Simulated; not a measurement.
# How much light does one layer of MgBr₂ absorb?

A sheet of MgBr₂, a = 3.884 Å in the plane. Its cell was built from a single layer of MnBr₂, with all Mn replaced by Mg. The run used LDA, from independent transitions between the bands, on a mesh of 15 × 15 × 1 k-points, with Gaussian lines of 0.25 eV full width. The curve is for a free sheet in a vacuum, with light falling on it at a right angle.

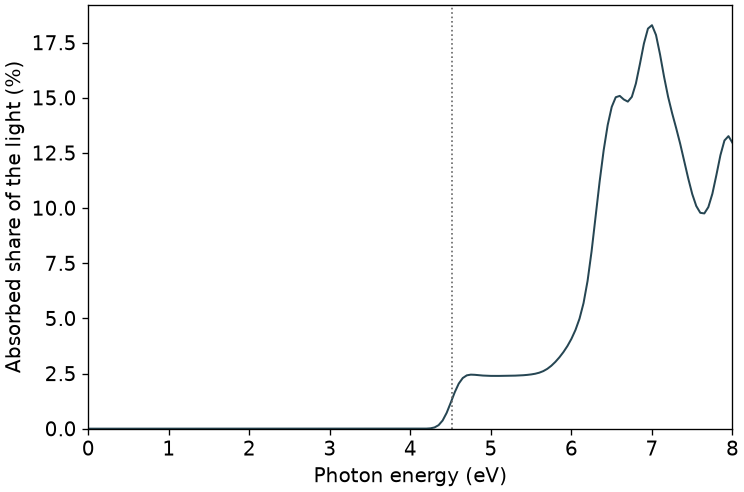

The dotted line marks the smallest vertical gap on the mesh, 4.51 eV. In the range drawn absorption is strongest at 7.0 eV, where the sheet takes up 18.3 % of the light. The first maximum lies at 6.6 eV with 15.1 %.

The attraction between electron and hole, which binds excitons especially strongly in sheets, is left out. Local fields are left out too. LDA as a rule gives too small a gap, which the missing attraction, strong in sheets, offsets in part. Whether the sheet is stable in this form isn't tested.

Unless a measurement is named, the values are calculated.

Measured cost: 18 s on 4 threads of Intel Xeon Platinum 8259CL at 2.50GHz (Skylake/Cascade Lake), shared host (SCF and optical response, LDA, MgBr2, 3 atoms, k-mesh 8×8×1, cutoff 420 eV, dense mesh 15×15×1).
